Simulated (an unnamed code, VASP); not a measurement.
**Cross-check of Cu2O between VASP and the unnamed code**

Wanted: the spread between two codes on one cell, functional and k mesh. The cell comes out of the VASP series on this material, whose earlier steps may have relaxed, scaled or displaced it; both programs get it as it stands.

Program: the unnamed code. Level of theory: plane waves, with VASP 6.6.1 beside it; band structure at PBEsol. Results are calculated unless marked as measured.

### 1. The starting structure

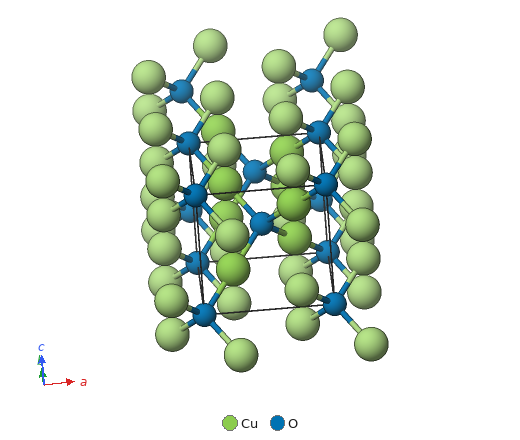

The starting structure, seen slightly off an axis (copper green, oxygen blue). 1×2×1 cells are drawn. Some periodic images of atoms are drawn too.

### 2. VASP: band structure, PBEsol

Levels along a path test the potential and the projectors away from the mesh points.

Lines of VASP's logs that name or quote its potential files are left out.

The input, INCAR:

```
SYSTEM = Cu2O
PREC = Accurate
ENCUT = 520
EDIFF = 1E-06
NELM = 100
ISMEAR = 0
SIGMA = 0.02
LREAL = .FALSE.
ALGO = Normal
GGA = PS
NBANDS = 44
LORBIT = 11
LWAVE = .FALSE.
LCHARG = .FALSE.
KPAR = 4
ISIF = 2
```

The input, POSCAR:

```
Cu2O
1.0
    4.2600000000      0.0000000000      0.0000000000
    0.0000000000      4.2600000000      0.0000000000
    0.0000000000      0.0000000000      4.2600000000
Cu O
4 2
Direct
    0.2500000000      0.2500000000      0.2500000000
    0.2500000000      0.7500000000      0.7500000000
    0.7500000000      0.7500000000      0.2500000000
    0.7500000000      0.2500000000      0.7500000000
    0.0000000000      0.0000000000      0.0000000000
    0.5000000000      0.5000000000      0.5000000000
```

The input, KPOINTS:

```
Automatic mesh
0
Gamma
10 10 10
0 0 0
```

The input, KPOINTS_OPT:

```
Line mode
24
Line-mode
Reciprocal
  0.00000000   0.00000000   0.00000000 GAMMA
  0.00000000   0.50000000   0.00000000 X

  0.00000000   0.50000000   0.00000000 X
  0.50000000   0.50000000   0.00000000 M

  0.50000000   0.50000000   0.00000000 M
  0.00000000   0.00000000   0.00000000 GAMMA

  0.00000000   0.00000000   0.00000000 GAMMA
  0.50000000   0.50000000   0.50000000 R

  0.50000000   0.50000000   0.50000000 R
  0.00000000   0.50000000   0.00000000 X

  0.50000000   0.50000000   0.00000000 M
  0.50000000   0.50000000   0.50000000 R
```

PAW data sets: Cu and O (PBE family, release 64).

Started as:

```
mpirun -np 4 vasp_std
```

Numbers of over 12 decimals in the logs are rounded to 6 here.

The program printed:

```text
[banner, memory and clock lines left out]
running    4 mpi-ranks, on    1 nodes
 distrk:  each k-point on    1 cores,    4 groups
 distr:  one band on    1 cores,    1 groups

 POSCAR found type information on POSCAR CuO
 POSCAR found :  2 types and       6 ions
|                                                                             |
|               ----> ADVICE to this user running VASP <----                  |
|                                                                             |
|     You enforced a specific xc type in the INCAR file but a different       |
|     [... a line on the potential file left out ...]
|     I HOPE YOU KNOW WHAT YOU ARE DOING!                                     |
|                                                                             |

 LDA part: xc-table for (Slater+PW92), standard interpolation
 POSCAR, INCAR and KPOINTS ok, starting setup
 FFT: planning ... GRIDC
 FFT: planning ... GRID_SOFT
 FFT: planning ... GRID
 WAVECAR not read
 entering main loop
       N       E                     dE             d eps       ncg     rms          rms(c)
DAV:   1     0.556306933009E+03    0.55631E+03   -0.23520E+04  4976   0.200E+03
DAV:   2     0.643773564347E+02   -0.49193E+03   -0.45205E+03  4928   0.412E+02
DAV:   3    -0.303065998514E+02   -0.94684E+02   -0.87805E+02  5236   0.190E+02
DAV:   4    -0.361548901692E+02   -0.58483E+01   -0.57634E+01  6812   0.570E+01
DAV:   5    -0.362375227197E+02   -0.82633E-01   -0.82565E-01  6336   0.713E+00    0.193E+01
DAV:   6    -0.339456073087E+02    0.22919E+01   -0.43887E+01  6384   0.122E+02    0.135E+01
DAV:   7    -0.299486058926E+02    0.39970E+01   -0.12787E+01  6664   0.796E+01    0.281E+00
DAV:   8    -0.299660158256E+02   -0.17410E-01   -0.96341E-01  6888   0.605E+00    0.152E+00
DAV:   9    -0.299377755661E+02    0.28240E-01   -0.55671E-02  6196   0.269E+00    0.539E-01
DAV:  10    -0.299332949840E+02    0.44806E-02   -0.18371E-02  6856   0.198E+00    0.167E-01
DAV:  11    -0.299330891433E+02    0.20584E-03   -0.17993E-03  7308   0.480E-01    0.619E-02
DAV:  12    -0.299330268588E+02    0.62285E-04   -0.25117E-04  6776   0.167E-01    0.150E-02
DAV:  13    -0.299330277008E+02   -0.84200E-06   -0.49427E-05  6968   0.860E-02    0.625E-03
DAV:  14    -0.299330274482E+02    0.25254E-06   -0.43638E-06  5112   0.311E-02
   1 F= -.29933027E+02 E0= -.29933027E+02  d E =-.382831E-27
 Start KPOINTS_OPT (optional k-point list driver)
k-point batch [1-56\144]
       N       E                     dE             ncg
DAV:   1     0.332465265765E+05   -0.30556E+05     5060
DAV:   2     0.678921970981E+04   -0.26457E+05     4936
DAV:   3     0.164598159303E+04   -0.51432E+04     5248
DAV:   4     0.133368401623E+04   -0.31230E+03     6388
DAV:   5     0.132937493654E+04   -0.43091E+01     5964
DAV:   6     0.132928148219E+04   -0.93454E-01     6236
DAV:   7     0.132927804949E+04   -0.34327E-02     6096
DAV:   8     0.132927787788E+04   -0.17161E-03     5552
DAV:   9     0.132927786870E+04   -0.91744E-05     4464
DAV:  10     0.132927786760E+04   -0.11001E-05     3348
DAV:  11     0.132927786722E+04   -0.38474E-06     3152
[...]
k-point batch [113-144\144]
       N       E                     dE             ncg
DAV:   1     0.639456904275E+05   -0.37571E+05     2896
DAV:   2     0.488772017618E+05   -0.15068E+05     2816
DAV:   3     0.459853898180E+05   -0.28918E+04     2988
DAV:   4     0.458210738974E+05   -0.16432E+03     3632
DAV:   5     0.458184682227E+05   -0.26057E+01     3400
DAV:   6     0.458184050536E+05   -0.63169E-01     3472
DAV:   7     0.458184025235E+05   -0.25302E-02     3396
DAV:   8     0.458184023900E+05   -0.13350E-03     3192
DAV:   9     0.458184023827E+05   -0.72768E-05     2596
DAV:  10     0.458184023820E+05   -0.70335E-06     1928
```

Hardware: 4 MPI ranks of AMD EPYC 9R45 (Zen 5), shared host.

Parts of OUTCAR (step 2):

```text
ion  position               nearest neighbor table
   1  0.250  0.250  0.250-   5 1.84   6 1.84
   2  0.250  0.750  0.750-   5 1.84   6 1.84
   3  0.750  0.750  0.250-   5 1.84   6 1.84
   4  0.750  0.250  0.750-   5 1.84   6 1.84
   5  0.000  0.000  0.000-   1 1.84   2 1.84   3 1.84   4 1.84
   6  0.500  0.500  0.500-   1 1.84   2 1.84   3 1.84   4 1.84

  LATTYP: Found a simple cubic cell.
 ALAT       =     4.2600000000

 Subroutine GETGRP returns: Found 48 space group operations
 (whereof 24 operations were pure point group operations)

The static configuration has the point symmetry T_d .
 The point group associated with its full space group is O_h .

 Found     56 irreducible k-points:

   k-points           NKPTS =     56   k-points in BZ     NKDIM =     56   number of bands    NBANDS=     44

   dimension x,y,z NGX =    32 NGY =   32 NGZ =   32
   dimension x,y,z NGXF=    64 NGYF=   64 NGZF=   64

   ENCUT  =  520.0 eV  38.22 Ry    6.18 a.u.   7.92  7.92  7.92*2*pi/ulx,y,z

   NELECT =      56.0000    total number of electrons

 k-points in reciprocal lattice and weights: Automatic mesh
   0.00000000  0.00000000  0.00000000       0.001
   0.10000000  0.00000000  0.00000000       0.006
   0.20000000  0.00000000  0.00000000       0.006
   0.30000000  0.00000000  0.00000000       0.006
   0.40000000  0.00000000  0.00000000       0.006
   0.50000000  0.00000000  0.00000000       0.003
   0.10000000  0.10000000  0.00000000       0.012
   0.20000000  0.10000000  0.00000000       0.024
   0.30000000  0.10000000  0.00000000       0.024
[...]
0.50000000  0.50000000  0.40000000       0.006
   0.50000000  0.50000000  0.50000000       0.001

 average (electrostatic) potential at core
       1 -65.9209       2 -65.9209       3 -65.9209       4 -65.9209       5 -72.0240
       6 -72.0240

 E-fermi :   4.7535

 k-point     1 :       0.0000    0.0000    0.0000
  band No.  band energies     occupation
    ...
     24       3.0384      2.00000
     25       3.0384      2.00000
     26       4.6081      2.00000
     27       4.6081      2.00000
     28       4.6081      2.00000
     29       5.0991      0.00000
     30       5.7864      0.00000
     31       5.7864      0.00000
     32      12.5040      0.00000
     33      12.5040      0.00000
    ...

 k-point     2 :       0.1000    0.0000    0.0000
  band No.  band energies     occupation
    ...
     24       3.0289      2.00000
     25       3.0289      2.00000
     26       4.1764      2.00000
     27       4.5830      2.00000
     28       4.5830      2.00000
     29       5.1878      0.00000
     30       5.9522      0.00000
     31       6.2487      0.00000
     32      12.2653      0.00000
     33      12.4537      0.00000
    ...

 k-point     3 :       0.2000    0.0000    0.0000
  band No.  band energies     occupation
    ...
     24       3.0186      2.00000
     25       3.0186      2.00000
     26       3.5254      2.00000
     27       4.5095      2.00000
     28       4.5095      2.00000
     29       5.4461      0.00000
     30       6.4017      0.00000
     31       6.9239      0.00000
     32      11.9476      0.00000
     33      12.1498      0.00000
    ...

  Total       -1.1245196     -1.1245196     -1.1245196      0.0000000      0.0000000      0.0000000
  in kB      -23.3049850    -23.3049850    -23.3049850      0.0000000      0.0000000      0.0000000
  external PRESSURE =     -23.3049850 kB  Pullay stress =       0.0000000 kB

  energy-cutoff  :      520.00
  volume of cell :       77.31
      direct lattice vectors                 reciprocal lattice vectors
     4.260000000  0.000000000  0.000000000     0.234741784  0.000000000  0.000000000
     0.000000000  4.260000000  0.000000000     0.000000000  0.234741784  0.000000000
     0.000000000  0.000000000  4.260000000     0.000000000  0.000000000  0.234741784

 POSITION                                       TOTAL-FORCE (eV/Angst)
 -----------------------------------------------------------------------------------
      1.06500      1.06500      1.06500        -0.000000      0.000000     -0.000000
      1.06500      3.19500      3.19500         0.000000      0.000000     -0.000000
      3.19500      3.19500      1.06500         0.000000     -0.000000      0.000000
      3.19500      1.06500      3.19500        -0.000000     -0.000000     -0.000000
      0.00000      0.00000      0.00000         0.000000     -0.000000      0.000000
      2.13000      2.13000      2.13000         0.000000     -0.000000      0.000000
 -----------------------------------------------------------------------------------
    total drift:                               -0.000000      0.000000      0.000000

  FREE ENERGIE OF THE ION-ELECTRON SYSTEM (eV)
  ---------------------------------------------------
  free  energy   TOTEN  =       -29.9330274482 eV

  energy  without entropy=      -29.9330274482  energy(sigma->0) =      -29.93302745

 total charge
# of ion       s       p       d       tot
------------------------------------------
    1        0.428   0.331   9.222   9.980
    2        0.428   0.331   9.222   9.980
    3        0.428   0.331   9.222   9.980
    4        0.428   0.331   9.222   9.980
    5        1.538   3.465   0.000   5.004
    6        1.538   3.465   0.000   5.004
--------------------------------------------------
tot          4.787   8.254  36.886  49.927

[... 3 further parts left out ...]
```

The run ends at a pressure of -2.33 GPa.

(Continued in part 2 of 2.)

[Lines on the potential files, build, host, timing and source positions are cut from VASP's logs without a mark.]

[Logs are printed without paths, hosts, clocks, repeated set-up lines and the standing remarks that a program may print on its own settings, such as how far it seeks lower states.]

[Hosts, paths, dates, database ids (printed as entryN), source tags and the programs' standing remarks are cut or masked in the printed files.]
